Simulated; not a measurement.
# FeNi: what the fields show

Input file:

```
crystal:
  lattice:
    - [2.5129358549, 0.0, 0.0]
    - [0.0, 2.5129358549, 0.0]
    - [0.0, 0.0, 3.5348266858]
  atoms:
    - { symbol: Fe, position: [0.0, 0.0, 0.0], spin: 3.25 }
    - { symbol: Ni, position: [0.5, 0.5, 0.5], spin: 0.85 }
basis:
  ecutwfc: 500
kpoints:
  mp_grid: { grid: [16, 16, 12] }
  band_path:
    path:
      - [[0.0, 0.0, 0.0], [0.0, 0.5, 0.0], [0.5, 0.5, 0.0], [0.0, 0.0, 0.0], [0.0, 0.0, 0.5], [0.0, 0.5, 0.5], [0.5, 0.5, 0.5], [0.0, 0.0, 0.5]]
      - [[0.0, 0.5, 0.0], [0.0, 0.5, 0.5]]
      - [[0.5, 0.5, 0.0], [0.5, 0.5, 0.5]]
    npoints: 14
hamiltonian:
  xc: r2scan
scf:
  occupations: { method: gaussian, width: 0.1 }
  n_extra_bands: 6
output:
  forces: true
  stress: true
  eigenvalues: true
  populations: true
  dos: { projected: true, de: 0.02, nscf_kmesh: { grid: [24, 24, 18] } }
  bader: true
  write_density: true
  write_potential: true
  elf: true
  volumetric_format: npy
magnetization:
  spin_polarized: true
checkpoint:
  read: start.run
  write: ck
  compress: false
  write_wavefunctions: false
  write_every: 100000
```

Launched as:

```sh
dft run input.yaml --threads 1 --pin off --max-ram 2560MiB --backend cpu --events-out ev --progress --plain --runs-dir out
```

Below, planes, directions and counts refer to the conventional cell (a = 2.51 Å, b = 2.51 Å, c = 3.53 Å, α = 90.00°, β = 90.00°, γ = 90.00°).

Space group P4/mmm; spin-polarised.

The calculation used an electronic-structure code, DFT r2SCAN, scalar-relativistic, plane waves, PAW.

The density is the valence pseudo-density of a PAW calculation; it isn't the true density close to the nuclei.

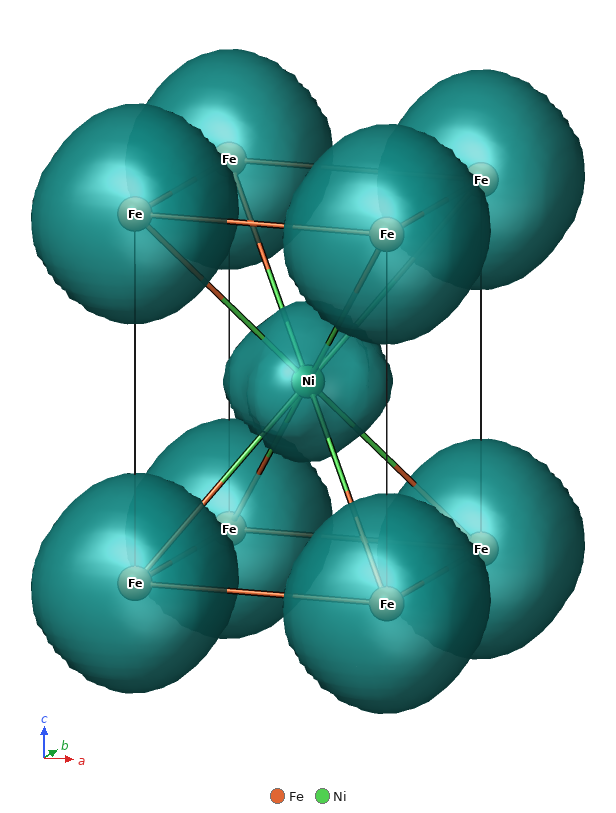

Figure 1. Isosurfaces of the spin density at +0.08 (teal) and −0.08 e/Å³ (pink), seen slightly off an axis. Sticks mark near contacts.

> Which atoms carry the moments, and with what signs?

The spin density sits on Fe: +3.0 μB; Ni: +0.8 μB in one cell of 2 atoms: parallel moments (a ferromagnetic arrangement) in this solution. The cell of the calculation (2 atoms) carries 3.5 μB of net spin moment. Only one sign reaches the isovalue.

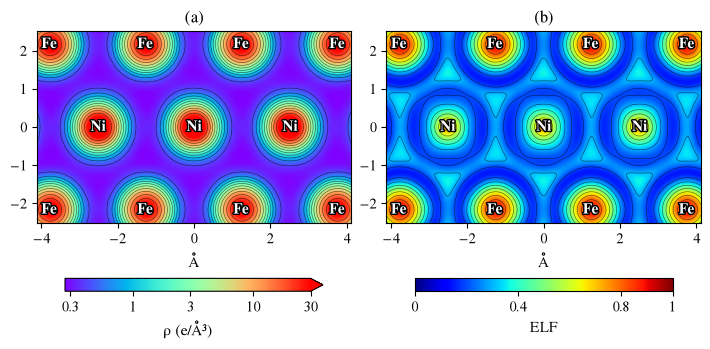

Figure 2. (a) valence electron density; (b) ELF on the (101) plane of the conventional cell.

> Interpret the plot.

The section cuts through Fe and Ni sites. Fe–Ni (2.51 Å): the density is about 0.32 e/Å³ at the midpoint; the ELF is about 0.25 at the midpoint; no shared electron pair shows on this line. Ni–Ni (2.51 Å): ρ is about 0.34 e/Å³ halfway; the ELF is about 0.30 at the midpoint (no localised pair shows between them). Fe–Fe (2.51 Å): the density is about 0.33 e/Å³ at the midpoint; the ELF is about 0.25 at the midpoint (no localised pair shows between them). Between the atoms the lowest density in this plane is 0.27 e/Å³. The features right at Fe and Ni lie inside the PAW spheres, where the map follows smoothed inner orbitals and isn't to be read closely.

> Does the calculation make it a metal, or give it a gap?

It is gapless in this calculation (a metal or semimetal).

> How much charge does the calculation move between the atoms?

Electrons move from Fe towards Ni. Bader charges: Fe +0.32 and Ni −0.32 e.

The run behind this (2 atoms in its input, 2 SCF iterations) needed 92 s of wall time on one thread (processor not recorded). The program was a development build.
